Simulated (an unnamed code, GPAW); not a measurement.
# Polarisability and absorbance of two-dimensional NiS2 (model structure), part 2 of 2

A sheet has no bulk dielectric constant, so the results for NiS2 (model structure) are given per area. The cell was made here by substitution or stacking, whether or not such a phase is known. The cell is first relaxed with the unnamed code.

GPAW 26.7.0; DFT, RPBE, plane-wave PAW (GPAW data sets), scalar-relativistic, RPA, optical limit.

So far: The starting structure; Relaxation.

**3. Ground state**

The self-consistent density comes first; it also tells whether there is a gap, which decides the occupations and the need for a Drude term.

This step: DFT, RPBE, plane-wave PAW (GPAW data sets), scalar-relativistic, ground state (GPAW 26.7.0).

The cell differs from the one that the last finished run ended in (c 28.647 → 17.902 Å).

File gs.py:

```python
from ase import Atoms
from ase.dft.bandgap import bandgap
from gpaw import GPAW, PW, FermiDirac

atoms = Atoms(['Ni', 'S', 'S'],
              cell=[[3.380258350292, 0.000000000029, 0.000000000000],
                    [1.690129175121, 2.927389602722, 0.000000000000],
                    [0.000000000000, 0.000000000000, 17.902127310000]],
              scaled_positions=[[0.333333333333, 0.333333333333, 0.500000000000],
                                [1.000000000000, 1.000000000000, 0.565642672700],
                                [0.666666666667, 0.666666666667, 0.434357327300]],
              pbc=[True, True, False])
atoms.set_initial_magnetic_moments([1.0, 0.0, 0.0])
atoms.calc = GPAW(mode=PW(500), xc='RPBE', kpts={'size': (8, 8, 1), 'gamma': True},
                  occupations=FermiDirac(0.05), maxiter=150, txt='gs.txt')
print('energy (eV)', atoms.get_potential_energy())
print('Fermi level (eV)', atoms.calc.get_fermi_level())
print('valence electrons', atoms.calc.get_number_of_electrons())
print('gap (eV)', bandgap(atoms.calc, output=None)[0])
print('direct gap (eV)', bandgap(atoms.calc, direct=True, output=None)[0])
print('moments', atoms.get_magnetic_moments().round(3).tolist())
atoms.calc.write('gs.gpw')
```

On the command line:

```
$ OMP_NUM_THREADS=1 python gs.py
```

Numbers of over 12 decimals in the logs are rounded to 6 here.

The program printed:

```text
__  _  _
 | _ |_)|_||  |
 |__||  | ||/\| - 26.7.0

Versions:
  Python: 3.12.14
  ASE:    3.29.0
  Numpy:  2.5.5
  Scipy:  1.18.1
  Libxc:  7.0.0

Input parameters:
  mode=PW(ecut=500.0),
  kpts=MonkhorstPack(size=(8, 8, 1), gamma=True),
  maxiter=150,
  occupations=Occupations(name='fermi-dirac', width=0.05, fixmagmom=False),
  xc=XC(name='RPBE')

Diagonalizing LCAO Hamiltonian
Converting LCAO to pw mode

                 S

       Ni   S

Atoms  # Å, Bohr magnetons
|   | symbol |        x |        y |         z |    initial magnetic moments |
| 0 |     Ni | 1.690129 | 0.975797 |  8.951064 | ( 0.0000,  0.0000,  1.0000) |
| 1 |      S | 5.070388 | 2.927390 | 10.126207 | ( 0.0000,  0.0000,  0.0000) |
| 2 |      S | 3.380258 | 1.951593 |  7.775920 | ( 0.0000,  0.0000,  0.0000) |

Unit cell  # Å
| periodic |        x |        y |         z |   lengths |    angles |
|      yes | 3.380258 | 0.000000 |  0.000000 |  3.380258 | 90.000000 |
|      yes | 1.690129 | 2.927390 |  0.000000 |  3.380258 | 90.000000 |
|       no | 0.000000 | 0.000000 | 17.902127 | 17.902127 | 60.000000 |

Number of symmetries: 6
Symmetry operations  # r_c * U_cc + t_c -> r_c
|   | kind |            matrix            |
| 0 |  E   |  1, 0, 0,  0, 1, 0,  0, 0, 1 |
| 1 |  σ   |  1,-1, 0,  0,-1, 0,  0, 0, 1 |
| 2 |  σ   |  0, 1, 0,  1, 0, 0,  0, 0, 1 |
| 3 |  C3  |  0,-1, 0,  1,-1, 0,  0, 0, 1 |
| 4 |  C3  | -1, 1, 0, -1, 0, 0,  0, 0, 1 |
| 5 |  σ   | -1, 0, 0, -1, 1, 0,  0, 0, 1 |

BZ-sampling:
  Number of BZ points: 64
  Number of IBZ points: 10

  Monkhorst-Pack size: [8, 8, 1]
  Monkhorst-Pack shift: [0.0625, 0.0625, 0.0]

K-points  # in reciprocal-cell coordinates
|   |                                coordinates |     weight |
| 0 | (  0.00000000,   0.00000000,   0.00000000) | 0.01562500 |
| 1 | (  0.12500000,   0.12500000,   0.00000000) | 0.09375000 |
| 2 | (  0.25000000,   0.12500000,   0.00000000) | 0.09375000 |
| 3 | (  0.25000000,   0.25000000,   0.00000000) | 0.09375000 |
| 4 | (  0.37500000,  -0.25000000,   0.00000000) | 0.09375000 |
| 5 | (  0.37500000,   0.25000000,   0.00000000) | 0.18750000 |
| 6 | (  0.37500000,   0.37500000,   0.00000000) | 0.09375000 |
| 7 | (  0.50000000,   0.25000000,   0.00000000) | 0.09375000 |
| 8 | (  0.50000000,   0.37500000,   0.00000000) | 0.18750000 |
| 9 | (  0.50000000,   0.50000000,   0.00000000) | 0.04687500 |

Plane wave coefficients: 4522
Cutoff: 500.0 eV

Spin-components: 2 (collinear spins)
Bands:           20
Projectors:      16
Spin-degeneracy: 1
Datatype:        complex128

Parallelization:
  kpt:    1
  domain: 1
  band:   1

Density:
  Valence electrons: 28.0
  Components: 2
  Grid points: [18 18 96]
  Charge: 0.0  # |e|

Potential:
  Grid points: [18 18 96]

species:
  Ni:
    name:    Nickel
    id:
    Z:       28.0
    valence: 16
    core:    12
    charge:  0.0  # [|e|]
    compensation charges:
      type: gauss
      rc: 0.36  # [Å]
      lmax: 2
    cutoffs:
      filter: 2.14  # [Å]
      core: 1.98  # [Å]
    projectors
    | kind |    occ | energy [eV] | rcut [Å] |
    |   4s |  2.000 |      -5.557 |    1.164 |
    |   3p |  6.000 |     -71.403 |    1.207 |
    |   4p |  0.000 |      -1.222 |    1.207 |
    |   3d |  8.000 |      -8.814 |    1.138 |
    |    s |        |      21.654 |    1.164 |
    |    d |        |      18.397 |    1.138 |

    Using partial waves for Ni as LCAO basis

  S:
    name:    Sulfur
    id:
    Z:       16.0
    valence: 6
    core:    10
    charge:  0.0  # [|e|]
    compensation charges:
      type: gauss
      rc: 0.24  # [Å]
      lmax: 2
    cutoffs:
      filter: 1.77  # [Å]
      core: 1.66  # [Å]
    projectors
    | kind |    occ | energy [eV] | rcut [Å] |
    |   3s |  2.000 |     -17.247 |    0.974 |
    |   3p |  4.000 |      -6.991 |    0.979 |
    |    s |        |       9.964 |    0.974 |
    |    p |        |      20.220 |    0.979 |
    |    d |        |       0.000 |    0.900 |

    Using partial waves for S as LCAO basis

Reference energy: -63096.309099  # eV

eigensolver:
  PPCG
  Converge bands: occupied
  niter=2

density mixing:
  MSR1-Mixer
  Pratt-step length: 0.05
  Maximum mixing coefficient: 0.75
  Old densities: 10
  SVD Regularization: 0.005
  Good broyden scale: 1.0
  Trust region scale: 1.0
  Backstep threshold: 4.0
  History deletion threshold: 6.0
  Fourier metric: weight=20.0, sigma=0.015

occupation numbers:
  Fermi-Dirac:
    width: 0.0500  # eV

poisson solver:
  ecut: 4000.0  # eV

xc functional:
  name: RPBE with 2 nearest neighbor stencil

convergence criteria:
- Maximum [total energy] change in last 3 cyles: 0.0005 eV / valence electron
- Maximum integral of absolute [dens]ity change: 0.0001 electrons / valence electron
- Maximum integral of absolute [eigenst]ate change: 4e-08 eV^2 / valence electron
maximum number of iterations: 150

SCF iterations
|iter     |      energy | eigst |  dens |  magmom |
|iter:   1||  -15.063429 | +0.42 |       |  +1.0004|
|iter:   2||  -14.939193 | -0.83 | -1.05 |  +0.9507|
|iter:   3||  -14.929883 | -1.43 | -1.12 |  +0.6909|
|iter:   4||  -14.998782 | -1.91 | -1.29 |  +0.3021|
|iter:   5||  -15.025802 | -2.27 | -1.62 |  +0.0075|
|iter:   6||  -15.028842 | -2.91 | -2.06 |  -0.0278|
|iter:   7||  -15.031353c| -3.33 | -2.28 |  -0.0137|
|iter:   8||  -15.031623c| -3.82 | -2.79 |  -0.0044|
|iter:   9||  -15.031683c| -4.20 | -3.24 |  +0.0002|
|iter:  10||  -15.031688c| -4.62 | -3.87 |  +0.0002|
|iter:  11||  -15.031689c| -4.93 | -4.31c|  +0.0001|
|iter:  12||  -15.031689c| -5.30 | -4.65c|  +0.0000|
|iter:  13||  -15.031689c| -5.62 | -4.81c|  -0.0000|
|iter:  14||  -15.031689c| -6.00 | -5.39c|  -0.0000|
|iter:  15||  -15.031689c| -6.29 | -6.09c|  -0.0000|
|iter:  16||  -15.031689c| -6.64 | -6.42c|  -0.0000|
|iter:  17||  -15.031689c| -6.92 | -6.79c|  -0.0000|
|iter:  18||  -15.031689c| -7.24 | -6.88c|  +0.0000|
|iter:  19||  -15.031689c| -7.50c| -7.40c|  +0.0000|

Converged in 19 steps
Energy contributions relative to reference atoms: (reference = -63096.309099)

Energy contributions:
  Kinetic:          10.464249
  Coulomb:         -10.244108
  Zero:              0.261606
  External:          0.000000
  Xc:              -15.513380
  Entropy:          -0.000113
  Spinorbit:         0.000000
  ----------------------------
  Free energy:     -15.031746
  Extrapolated:    -15.031689

dipole moment: (5.749329, -9.231672, 0.000007)  # |e|*Ang

Total magnetic moment: (0.000000, 0.000000, 0.000000)

Local magnetic moments
|        x |        y |         z |
| 0.000000 | 0.000000 |  0.000000 |  # Ni   0
| 0.000000 | 0.000000 | -0.000000 |  # S    1
| 0.000000 | 0.000000 | -0.000000 |  # S    2

Fermi level: -2.192
Eigenvalues  # (at kpt = [0.000, 0.000, 0.000])
| band index |      eig [eV] | occ [0-1] |      eig [eV] | occ [0-1] |
|          0 |       -66.875 |     1.000 |       -66.875 |     1.000 |
|        ... |               |           |               |           |
|          6 |        -6.672 |     1.000 |        -6.672 |     1.000 |
|          7 |        -6.672 |     1.000 |        -6.672 |     1.000 |
|          8 |        -4.796 |     1.000 |        -4.796 |     1.000 |
|          9 |        -4.795 |     1.000 |        -4.795 |     1.000 |
|         10 |        -3.705 |     1.000 |        -3.705 |     1.000 |
|         11 |        -3.136 |     1.000 |        -3.136 |     1.000 |
|         12 |        -2.507 |     0.998 |        -2.507 |     0.998 |
|         13 |        -2.507 |     0.998 |        -2.507 |     0.998 |
|         14 |        -0.628 |     0.000 |        -0.628 |     0.000 |
|         15 |        -0.628 |     0.000 |        -0.628 |     0.000 |
|         16 |         2.617 |     0.000 |         2.617 |     0.000 |
|         17 |         2.854 |     0.000 |         2.854 |     0.000 |
|         18 |         3.765 |     0.000 |         3.765 |     0.000 |
|         19 |         3.783 |     0.000 |         3.783 |     0.000 |

Gap: 0.704 eV
Transition (v -> c):
  (s=0, k=0, n=13, [0.00, 0.00, 0.00]) -> (s=1, k=3, n=14, [0.25, 0.25, 0.00])
Direct/indirect transitions are different
Direct gap: 1.105 eV
Transition at: (s=0->1, k=3, n=13, [0.25, 0.25, 0.00])
vacuum-level: 3.313  # V

--- standard output ---
energy (eV) -15.031689
Fermi level (eV) -2.191536
valence electrons 28.0
gap (eV) 0.703970
direct gap (eV) 1.104971
moments [0.0, -0.0, -0.0]
```

Read-outs, printed or worked out from the files:

```
energy                 : -15.03 eV
Fermi energy           : -2.192 eV
gap on the k-mesh      : 0.7040 eV
direct gap on the mesh : 1.105 eV
electrons              : 28
```

There is a gap, 0.70 eV on this mesh (points off the mesh can give less), so no carriers' term is needed.

**4. Bands for the response**

At the fixed density, many empty bands are solved on the mesh of the response, since the spectrum sums over them.

This step: DFT, RPBE, plane-wave PAW (GPAW data sets), scalar-relativistic, bands at fixed density (GPAW 26.7.0).

File nscf.py:

```python
from ase.dft.bandgap import bandgap
from gpaw import GPAW, FermiDirac

calc = GPAW('gs.gpw').fixed_density(kpts={'size': (24, 24, 1), 'gamma': True}, nbands=53, convergence={'bands': 47},
                                    occupations=FermiDirac(0.001), txt='nscf.txt')
print('gap (eV)', bandgap(calc, output=None)[0])
print('direct gap (eV)', bandgap(calc, direct=True, output=None)[0])
print('top band over the Fermi level (eV)', min(calc.get_eigenvalues(kpt=k)[46] for k in range(len(calc.get_ibz_k_points()))) - calc.get_fermi_level())
calc.write('full.gpw', mode='all')
```

On the command line:

```
$ OMP_NUM_THREADS=1 python nscf.py
```

The program printed:

```text
Diagonalizing LCAO Hamiltonian
Converting LCAO to pw mode
convergence criteria:
- Maximum integral of absolute [eigenst]ate change: 4e-08 eV^2 / valence electron
maximum number of iterations: 150

SCF iterations
|iter     |      energy | eigst |  dens |  magmom |
|iter:   1||             | +3.51 |       |  +0.0000|
|iter:   2||             | +2.26 |       |  +0.0000|
|iter:   3||             | +1.60 |       |  +0.0000|
|iter:   4||             | +0.74 |       |  +0.0000|
|iter:   5||             | -0.05 |       |  +0.0000|
|iter:   6||             | -0.93 |       |  +0.0000|
|iter:   7||             | -1.67 |       |  +0.0000|
|iter:   8||             | -2.48 |       |  +0.0000|
|iter:   9||             | -3.18 |       |  +0.0000|
|iter:  10||             | -3.92 |       |  +0.0000|
|iter:  11||             | -4.55 |       |  +0.0000|
|iter:  12||             | -5.19 |       |  +0.0000|
|iter:  13||             | -5.69 |       |  +0.0000|
|iter:  14||             | -6.21 |       |  +0.0000|
|iter:  15||             | -6.59 |       |  +0.0000|
|iter:  16||             | -7.02 |       |  +0.0000|
|iter:  17||             | -7.38 |       |  +0.0000|
|iter:  18||             | -7.75c|       |  +0.0000|
SCF steps: 18
  __  _  _
 | _ |_)|_||  |
 |__||  | ||/\| - 26.7.0

Versions:
  Python: 3.12.14
  ASE:    3.29.0
  Numpy:  2.5.5
  Scipy:  1.18.1
  Libxc:  7.0.0

Input parameters:
  mode=PW(ecut=500.0),
  convergence={'bands': 47},
  gpts=array([18, 18, 96]),
  kpts=MonkhorstPack(size=(24, 24, 1), gamma=True),
  maxiter=150,
  nbands=53,
  occupations=Occupations(name='fermi-dirac', width=0.001, fixmagmom=False),
  parallel={},
  xc=XC(name='RPBE')

--- standard output ---
gap (eV) 0.679938
direct gap (eV) 0.909010
top band over the Fermi level (eV) 18.646757
```

Read-outs, printed or worked out from the files:

```
gap on the k-mesh      : 0.6799 eV
direct gap on the mesh : 0.9090 eV
```

**5. Dielectric function, RPA**

Transitions between filled and empty bands, summed over the zone, give the optical response, so mesh, band count and broadening shape it.

The induced potential is part of this response.

This step: DFT, RPBE, plane-wave PAW (GPAW data sets), scalar-relativistic, RPA, optical limit (GPAW 26.7.0).

File df.py:

```python
from gpaw.response.df import DielectricFunction

df = DielectricFunction('full.gpw', frequencies={'type': 'nonlinear', 'domega0': 0.03, 'omega2': 8},
                        ecut=30,
                        eta=0.2,
                        nbands=47,
                        truncation='2D',
                        txt='df.txt')
for direction in ['x', 'z']:
    df.get_polarizability(xc='RPA', direction=direction, filename=f'df_{direction}.csv')
```

On the command line:

```
$ OMP_NUM_THREADS=1 python df.py
```

The program printed:

```text
Using integrator: PointIntegrator
NonLinearFrequencyDescriptor(from 0.000 to 87.150 eV, 528 points)
Nonperiodic BCs:  [False False  True]
Using integrator: PointIntegrator
NonLinearFrequencyDescriptor(from 0.000 to 87.150 eV, 528 points)
Nonperiodic BCs:  [False False  True]

Calculating chi0 body with:
    Ground state adapter containing:
    Number of spins: 2
    Number of kpoints: 576
    Number of irreducible kpoints: 61
    Number of completely occupied states: 14
    Number of partially occupied states: 14

    Linear response parametrization:
    q_c: [0.0, 0.0, 0.0]
    Number of frequency points: 528
    Planewave cutoff: 30.0
    Number of bands: 47
    Number of planewaves: 81
    Broadening (eta): 0.2

Integrating chi0 body.

Symmetries of q_c:
    Direct symmetries (Uq -> q): 6
    Indirect symmetries (TUq -> q): 6
In total 12 allowed symmetries.

61 groups of equivalent kpoints. 89.409722% reduction.

Integral kind: spectral function

Calculating chi0 optical extensions with:
    Ground state adapter containing:
    Number of spins: 2
    Number of kpoints: 576
    Number of irreducible kpoints: 61
    Number of completely occupied states: 14
    Number of partially occupied states: 14

    Linear response parametrization:
    Number of frequency points: 528
    Planewave cutoff: 30.0
    Number of bands: 47
    Number of planewaves: 81
    Broadening (eta): 0.2
Integrating chi0 head and wings.

Symmetries of q_c:
    Direct symmetries (Uq -> q): 6
    Indirect symmetries (TUq -> q): 6
In total 12 allowed symmetries.

61 groups of equivalent kpoints. 89.409722% reduction.

Integral kind: spectral function wings
```

This step gave:

| Property | Result |
| --- | --- |
| static polarisability along x | 10.57 Å |
| strongest absorbance peak | 1.453 eV |
| peak absorbance | 10.29 % |

The absorbance of the free sheet, E ∥ x has structure finer than the step of the table below, so its rows give means over 1 eV, whole bins alone (the curve runs from 0 to 18.6 eV). Peaks (eV: height): 1.5: 10.3, 8.2: 9.11, 11.9: 9.58.

Values under the direct gap are tails of Lorentzian lines. Absorbance of the free sheet, E ∥ x against photon energy; means over each step:

```
photon energy (eV)  absorbance of the free sheet, E ∥ x (%)
                 1                                     5.48
                 2                                     8.92
                 3                                     7.66
                 4                                     5.52
                 5                                     4.24
                 6                                     3.88
                 7                                     4.99
                 8                                     8.13
                 9                                     7.19
                10                                     7.31
                11                                     8.62
                12                                     8.96
                13                                     6.44
                14                                     5.09
                15                                     5.15
                16                                     4.86
                17                                     4.77
                18                                     3.76
```

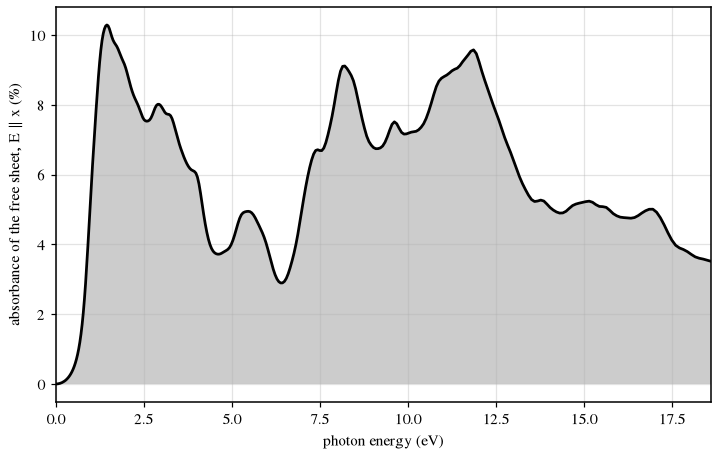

Absorbance of the free sheet, E ∥ x against photon energy.

The Im polarisability per area has structure finer than the step of the table below, so its rows give means over 2 eV, whole bins alone (the curve runs from 0 to 18.6 eV). Peaks (eV: height): E ∥ x 1.3: 13.1; E ∥ z 8.0: 0.146.

Values under the direct gap are tails of Lorentzian lines. Table of Im polarisability per area by photon energy; means over each step:

```
photon energy (eV)  E ∥ x (Å)  E ∥ z (Å)
                 2       8.21     0.0338
                 4       2.49     0.0281
                 6       1.13     0.0710
                 8       1.59      0.132
                10       1.27      0.100
                12       1.23      0.148
                14      0.628      0.186
                16      0.514      0.211
```

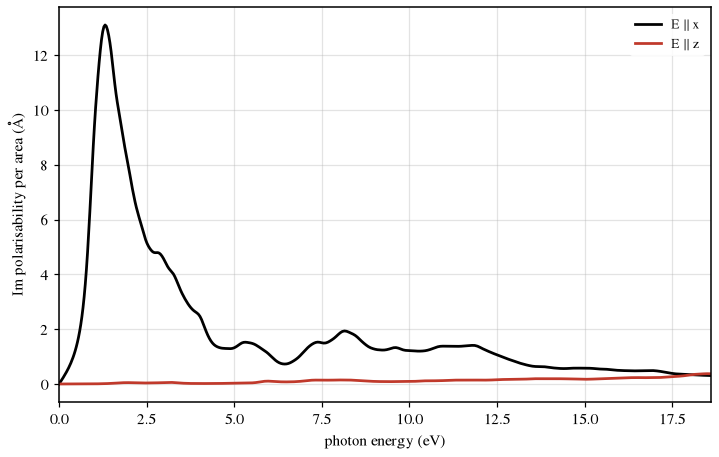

Im polarisability per area against photon energy.

Table of Re polarisability per area by photon energy:

```
photon energy (eV)  E ∥ x (Å)  E ∥ z (Å)
                 0       10.6      0.353
                 2     -0.458      0.350
                 4      -1.39      0.340
                 6     -0.377      0.379
                 8      0.333      0.340
                10     -0.208      0.359
                12     -0.687      0.369
                14     -0.624      0.368
                16     -0.519      0.416
                18     -0.505      0.484
```

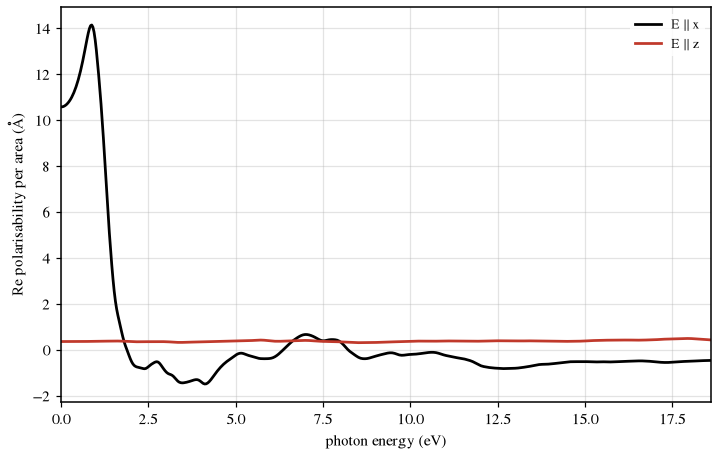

Re polarisability per area, plotted against photon energy.

**6. Outcome**

| Item | Value |
| --- | --- |
| static polarisability along x | 10.6 Å |
| strongest absorbance peak | 1.45 eV |
| peak absorbance | 10.3 % |

What this shows: At this level (RPBE, RPA) the NiS2 sheet has a static in-plane polarisability of 10.57 Å and absorbs 8.2 % of green light at normal incidence. In the base run the highest peak of the absorbance is 10.3 % of normally incident light, at 1.45 eV (E ∥ x, up to 19 eV). On the mesh the gap is 0.68 eV and the least direct gap 0.91 eV, so on this mesh the band edges lie at different points. Excitons and phonon-assisted transitions are missing; RPBE gaps are as a rule too small, which pulls the onset down and the polarisability up. The magnetic state comes from one start and need not be the lowest. The sum runs over mesh points, so small or evenly spaced maxima can still be ripples of the mesh. The curves end at 19 eV, about where the summed bands run out. GPAW gives the polarisability directly, with the Coulomb interaction cut off across the sheet. In this version of GPAW the matrix elements of the optical limit are incomplete, which can lower ε − 1 by up to a tenth where first-row anions or d states rule, and shift it by more in d metals.

[Machine, clock and banner lines and Python warnings are left out of the logs.]

[Logs are printed without paths, hosts, clocks, repeated set-up lines and the standing remarks that a program may print on its own settings, such as how far it seeks lower states.]

[Hosts, paths, dates, database ids (printed as entryN), source tags and the programs' standing remarks are cut or masked in the printed files.]
